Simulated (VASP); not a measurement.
# A VASP study of FeSi (SCAN): structure first, properties next, part 8 of 9

Aim: relax FeSi with SCAN, compute its properties on that cell and hold them against experiment. Left out of this account: 1 further run (phonons: its modes failed a check). The start is a computed cell from the Materials Project.

VASP 6.6.1, plane waves and PAW; the level of theory is named at each step.

Still holding for the runs below: The magnetic state follows from one typed start and may not be the lowest. The k-mesh is coarse for a metal.

So far. Step 24 (Field gradients at the nuclei (SCAN)): The largest gradient, -30.11 V/Å², sits on Si5 and like sites; the stable nuclei of Si have no quadrupole moment in their ground state, so NMR and NQR don't see it. Step 25 (A semilocal run for the hybrid's start): The run ends at a pressure of -0.36 GPa, with forces up to 0.040 eV/Å.

## 26. Band structure (HSE06)

This step: HSE06, spin-polarised from a ferromagnetic start; plane waves and PAW (Fe, Si) (VASP 6.6.1).

HSE06 mixes in a quarter of exact exchange at short range, at far higher cost; in semiconductors this cures much of the gap error, while metals seldom gain.

INCAR

```
SYSTEM = FeSi
PREC = Accurate
ENCUT = 400
EDIFF = 1E-06
NELM = 100
ISMEAR = 0
SIGMA = 0.05
LREAL = .FALSE.
ALGO = Normal
LHFCALC = .TRUE.
AEXX = 0.25
GGA = PE
HFSCREEN = 0.2
LASPH = .TRUE.
NBANDS = 39
ISPIN = 2
MAGMOM = 1.207 1.207 1.207 1.207 -0.087 -0.087 -0.087 -0.087
LMAXMIX = 4
PRECFOCK = Fast
LORBIT = 11
LWAVE = .FALSE.
LCHARG = .FALSE.
KPAR = 2
```

POSCAR

```
FeSi
1.0
    4.4148076307      0.0000000000      0.0000000000
    0.0000000000      4.4148076307      0.0000000000
    0.0000000000      0.0000000000      4.4148076307
Fe Si
4 4
Direct
    0.8598900321      0.6401099679      0.3598900321
    0.6401099679      0.3598900321      0.8598900321
    0.3598900321      0.8598900321      0.6401099679
    0.1401099679      0.1401099679      0.1401099679
    0.1551726265      0.3448273735      0.6551726265
    0.3448273735      0.6551726265      0.1551726265
    0.6551726265      0.1551726265      0.3448273735
    0.8448273735      0.8448273735      0.8448273735
```

KPOINTS

```
Automatic mesh
0
Gamma
3 3 3
0 0 0
```

KPOINTS_OPT

```
Line mode
6
Line-mode
Reciprocal
  0.00000000   0.00000000   0.00000000 GAMMA
  0.00000000   0.50000000   0.00000000 X

  0.00000000   0.50000000   0.00000000 X
  0.50000000   0.50000000   0.00000000 M

  0.50000000   0.50000000   0.00000000 M
  0.00000000   0.00000000   0.00000000 GAMMA

  0.00000000   0.00000000   0.00000000 GAMMA
  0.50000000   0.50000000   0.50000000 R

  0.50000000   0.50000000   0.50000000 R
  0.00000000   0.50000000   0.00000000 X

  0.50000000   0.50000000   0.00000000 M
  0.50000000   0.50000000   0.50000000 R
```

Potentials, in the order of the species: Fe and Si (PBE family, release 64).

The WAVECAR or CHGCAR of an earlier step is read.

On the command line:

```console
mpirun -np 4 vasp_std
```

The program printed:

```text
[banner, memory and clock lines left out]
running    4 mpi-ranks, on    1 nodes
 distrk:  each k-point on    2 cores,    2 groups
 distr:  one band on    1 cores,    2 groups

 POSCAR found type information on POSCAR FeSi
 POSCAR found :  2 types and       8 ions
 LDA part: xc-table for (Slater+PW92), standard interpolation
|                                                                             |
|           W    W    AA    RRRRR   N    N  II  N    N   GGGG   !!!           |
|           W    W   A  A   R    R  NN   N  II  NN   N  G    G  !!!           |
|           W    W  A    A  R    R  N N  N  II  N N  N  G       !!!           |
|           W WW W  AAAAAA  RRRRR   N  N N  II  N  N N  G  GGG   !            |
|           WW  WW  A    A  R   R   N   NN  II  N   NN  G    G                |
|           W    W  A    A  R    R  N    N  II  N    N   GGGG   !!!           |
|                                                                             |
|     The number of bands has been changed from the values supplied in        |
|     The orbitals not found in the WAVECAR file will be initialized with     |
|     random numbers, which is usually adequate. For correlated               |
|     calculations, however, you should redo the groundstate calculation.     |
|     I found NBANDS = 39. Now, NBANDS = 40.                                  |
|                                                                             |

 found WAVECAR, reading the header
  number of bands has changed, file:    39 present:    40
  trying to continue reading WAVECAR, but it might fail
 POSCAR, INCAR and KPOINTS ok, starting setup
 FFT: planning ... GRIDC
 FFT: planning ... GRID_SOFT
 FFT: planning ... GRID
 reading WAVECAR
 random initialization beyond band           39
 the WAVECAR file was read successfully
 initial charge from wavefunction
 entering main loop
       N       E                     dE             d eps       ncg     rms          rms(c)
DAV:   1    -0.712239817618E+02   -0.71224E+02   -0.19883E+00   728   0.141E+01    0.346E+00
DAV:   2    -0.713841019534E+02   -0.16012E+00   -0.38291E-01   728   0.601E+00    0.285E+00
DAV:   3    -0.714973718364E+02   -0.11327E+00   -0.11365E-01   912   0.391E+00    0.178E+00
DAV:   4    -0.715180863420E+02   -0.20715E-01   -0.37087E-02  1040   0.186E+00    0.124E+00
DAV:   5    -0.715232486951E+02   -0.51624E-02   -0.85762E-03  1024   0.846E-01    0.837E-01
DAV:   6    -0.715246534146E+02   -0.14047E-02   -0.23444E-03  1016   0.502E-01    0.540E-01
DAV:   7    -0.715250486731E+02   -0.39526E-03   -0.82949E-04  1072   0.251E-01    0.349E-01
DAV:   8    -0.715251849807E+02   -0.13631E-03   -0.28966E-04  1128   0.170E-01    0.223E-01
DAV:   9    -0.715252347014E+02   -0.49721E-04   -0.12393E-04  1152   0.111E-01    0.141E-01
DAV:  10    -0.715252583582E+02   -0.23657E-04   -0.50978E-05  1080   0.817E-02    0.902E-02
DAV:  11    -0.715252691631E+02   -0.10805E-04   -0.22941E-05   944   0.549E-02    0.576E-02
DAV:  12    -0.715252759496E+02   -0.67864E-05   -0.10748E-05   672   0.391E-02    0.369E-02
DAV:  13    -0.715252793812E+02   -0.34316E-05   -0.54934E-06   600   0.270E-02    0.241E-02
DAV:  14    -0.715252818709E+02   -0.24898E-05   -0.37912E-06   496   0.184E-02    0.159E-02
DAV:  15    -0.715252831272E+02   -0.12563E-05   -0.22587E-06   416   0.131E-02    0.106E-02
DAV:  16    -0.715252841300E+02   -0.10028E-05   -0.12487E-06   432   0.943E-03    0.724E-03
DAV:  17    -0.715252844854E+02   -0.35537E-06   -0.72890E-07   376   0.695E-03
   1 F= -.71525284E+02 E0= -.71525242E+02  d E =-.855272E-04  mag=     4.6673
 Start KPOINTS_OPT (optional k-point list driver)
k-point batch [1-4\36]
       N       E                     dE             ncg
DAV:   1     0.273506484875E+04    0.18425E+04      640
DAV:   2     0.116981119834E+04   -0.15653E+04      648
DAV:   3     0.105385656391E+04   -0.11595E+03      720
DAV:   4     0.104915427729E+04   -0.47023E+01      864
DAV:   5     0.104904095024E+04   -0.11333E+00      856
DAV:   6     0.104903781921E+04   -0.31310E-02      864
DAV:   7     0.104903768351E+04   -0.13570E-03      840
DAV:   8     0.104903767601E+04   -0.75050E-05      752
DAV:   9     0.104903767566E+04   -0.34872E-06      560
[...]
k-point batch [33-36\36]
       N       E                     dE             ncg
DAV:   1     0.269735512711E+04   -0.29918E+04      640
DAV:   2     0.114216681352E+04   -0.15552E+04      640
DAV:   3     0.102421461310E+04   -0.11795E+03      784
DAV:   4     0.101844863609E+04   -0.57660E+01      880
DAV:   5     0.101831962113E+04   -0.12901E+00      936
DAV:   6     0.101831684638E+04   -0.27748E-02      888
DAV:   7     0.101831675361E+04   -0.92768E-04      832
DAV:   8     0.101831674880E+04   -0.48075E-05      672
DAV:   9     0.101831674857E+04   -0.22995E-06      496
```

It took 9.6 min on 4 MPI ranks of Intel Xeon 6975P-C (Granite Rapids), shared host; peak memory 1.1 GiB; 38 min of CPU time.

Parts of OUTCAR (step 26):

```text
   k-points           NKPTS =      4   k-points in BZ     NKDIM =     27   number of bands    NBANDS=     40

   NELECT =      48.0000    total number of electrons

  exchange ACFDT corr.  =         0.00000000  see jH, gK, PRB 81, 115126

 E-fermi :  10.3225

 spin component 1
 k-point     1 :       0.0000    0.0000    0.0000
  band No.  band energies     occupation
    ...
     23       8.0124      1.00000
     24       8.0124      1.00000
     25       9.0417      1.00000
     26       9.0417      1.00000
     27       9.0417      1.00000
     28      13.2275      0.00000
     29      13.2275      0.00000
     30      13.2275      0.00000
     31      13.5733      0.00000
     32      13.5733      0.00000
    ...

 k-point     2 :       0.3333    0.0000    0.0000
  band No.  band energies     occupation
    ...
     22       7.5613      1.00000
     23       7.9614      1.00000
     24       8.0059      1.00000
     25       8.6321      1.00000
     26       8.7864      1.00000
     27      10.8008      0.00000
     28      11.5199      0.00000
     29      11.7570      0.00000
     30      11.9676      0.00000
     31      13.5544      0.00000
    ...

 POSITION                                       TOTAL-FORCE (eV/Angst)
 -----------------------------------------------------------------------------------
      3.79625      2.82596      1.58885         0.137314     -0.137314      0.137314
      2.82596      1.58885      3.79625        -0.137314      0.137314      0.137314
      1.58885      3.79625      2.82596         0.137314      0.137314     -0.137314
      0.61856      0.61856      0.61856        -0.137314     -0.137314     -0.137314
      0.68506      1.52235      2.89246        -0.006944      0.006944     -0.006944
      1.52235      2.89246      0.68506         0.006944     -0.006944     -0.006944
      2.89246      0.68506      1.52235        -0.006944     -0.006944      0.006944
      3.72975      3.72975      3.72975         0.006944      0.006944      0.006944
 -----------------------------------------------------------------------------------
    total drift:                               -0.000004      0.000002      0.000000

  FREE ENERGIE OF THE ION-ELECTRON SYSTEM (eV)
  ---------------------------------------------------
  free  energy   TOTEN  =       -71.5252844854 eV

  energy  without entropy=      -71.5251989582  energy(sigma->0) =      -71.52524172

 magnetization (x)
# of ion       s       p       d       tot
------------------------------------------
    1       -0.008  -0.034   1.491   1.449
    2       -0.008  -0.034   1.491   1.449
    3       -0.008  -0.034   1.491   1.449
    4       -0.008  -0.034   1.491   1.449
    5       -0.030  -0.101   0.000  -0.131
    6       -0.030  -0.101   0.000  -0.131
    7       -0.030  -0.101   0.000  -0.131
    8       -0.030  -0.101   0.000  -0.131
--------------------------------------------------
tot         -0.150  -0.540   5.965   5.275

[... 8 parts as in an earlier step ...]

[... 9 further parts left out ...]
```

The k-mesh is coarse for exact exchange; levels may shift by about 0.1 eV on a finer one.

Numbers from this step:

| Item | Value |
| --- | --- |
| bands | 40 |
| free energy (TOTEN) | -71.5253 eV |
| Fermi energy | 10.32 eV |
| moment of the cell, from the last line of the log | 4.667 μB |

Spin moment in the PAW sphere by atom:

```csv
atom,spin moment in the PAW sphere (μB)
Fe1,1.45
Fe2,1.45
Fe3,1.45
Fe4,1.45
Si5,-0.13
Si6,-0.13
Si7,-0.13
Si8,-0.13
```

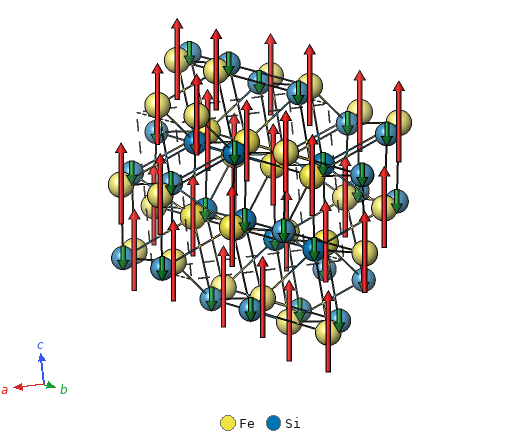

Spin moment in the PAW sphere as arrows, the longest 1.45 μB. Up and down stand for the sign. Arrows give size and sign along the axis of quantisation, drawn up and down the page. Each arrow also spans its atom, so small moments look longer than they are. The two directions have two colours. 1×2×1 cells are drawn. Some periodic images of atoms are drawn too.

Spin up. The electronic bands at the labelled points (eV, zero at the Fermi level; # counts the bands kept):

```csv
point,#22,#23,#24,#25,#26,#27,#28,#29
Γ,-2.31,-1.28,-1.28,-1.28,2.91,2.91,2.91,3.25
X,-2.27,-1.76,-1.76,0.62,0.62,1.32,1.32,4.97
M,-2.76,-0.97,-0.97,-0.08,-0.08,2.27,2.27,2.77
Γ,-2.31,-1.28,-1.28,-1.28,2.91,2.91,2.91,3.25
R,-2.70,-1.52,-1.52,-1.52,-1.52,6.25,6.25,6.25
X,-2.27,-1.76,-1.76,0.62,0.62,1.32,1.32,4.97
jump to M,-2.76,-0.97,-0.97,-0.08,-0.08,2.27,2.27,2.77
R,-2.70,-1.52,-1.52,-1.52,-1.52,6.25,6.25,6.25
```

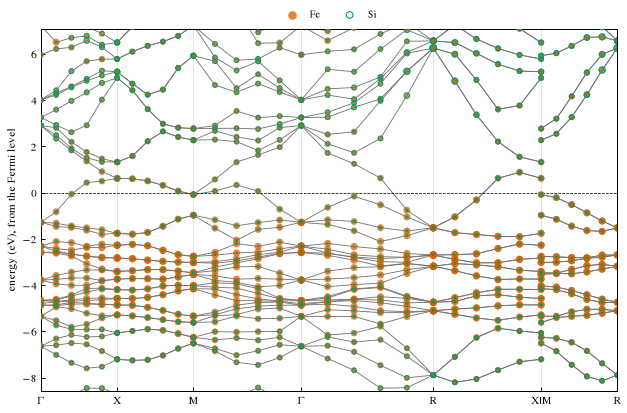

Electronic bands along the path; dots are coloured as in the legend, and their area grows with the weight.

Spin down. Electronic bands along the path, in eV, zero at the Fermi level; # counts the bands kept:

```csv
point,#17,#18,#19,#20,#21,#22,#23,#24
Γ,-2.40,0.22,0.22,0.22,0.97,0.97,2.48,2.48
X,-1.31,-1.31,0.13,0.13,0.78,0.78,1.98,1.98
M,-1.04,-1.04,-0.99,-0.99,0.51,0.51,2.27,2.27
Γ,-2.40,0.22,0.22,0.22,0.97,0.97,2.48,2.48
R,-0.85,-0.85,-0.20,-0.20,-0.20,-0.20,2.17,2.17
X,-1.31,-1.31,0.13,0.13,0.78,0.78,1.98,1.98
jump to M,-1.04,-1.04,-0.99,-0.99,0.51,0.51,2.27,2.27
R,-0.85,-0.85,-0.20,-0.20,-0.20,-0.20,2.17,2.17
```

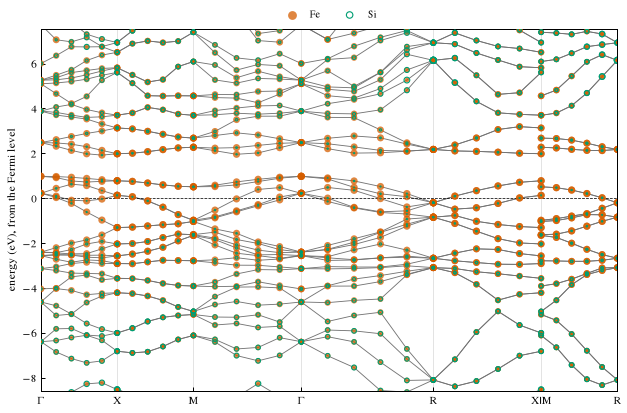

Electronic bands along the path; dots are coloured as in the legend, and their area grows with the weight.

Force by atom:

```csv
atom,x (eV/Å),y (eV/Å),z (eV/Å),size
Fe1,0.137,-0.137,0.137,0.238
Fe2,-0.137,0.137,0.137,0.238
Fe3,0.137,0.137,-0.137,0.238
Fe4,-0.137,-0.137,-0.137,0.238
Si5,-0.007,0.007,-0.007,0.012
Si6,0.007,-0.007,-0.007,0.012
Si7,-0.007,-0.007,0.007,0.012
Si8,0.007,0.007,0.007,0.012
```

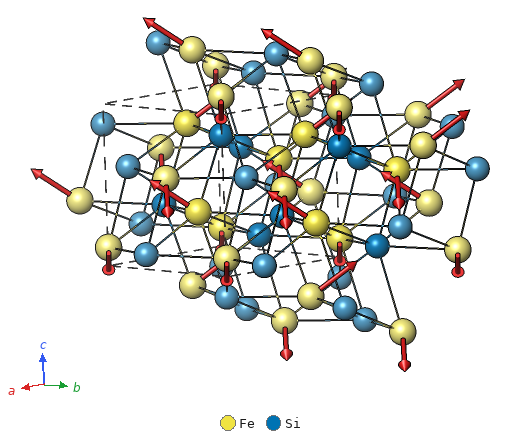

Force as arrows, the longest 0.238 eV/Å. 1×2×1 cells are drawn. Some periodic images of atoms are drawn too.

There is no gap at this level.

(Part 8 of 9 ends here.)

[Lines on the potential files, build, host, timing and source positions are cut from VASP's logs without a mark.]

[Logs are printed without paths, hosts, clocks, repeated set-up lines and the standing remarks that a program may print on its own settings, such as how far it seeks lower states.]

[Hosts, paths, dates, database ids (printed as entryN), source tags and the programs' standing remarks are cut or masked in the printed files.]

[A measured line is paired with the nearest computed mode of its activity, which favours agreement.]

[In band tables of VASP the shares of atoms and orbitals are scaled to a sum of 1 inside the atoms' spheres.]
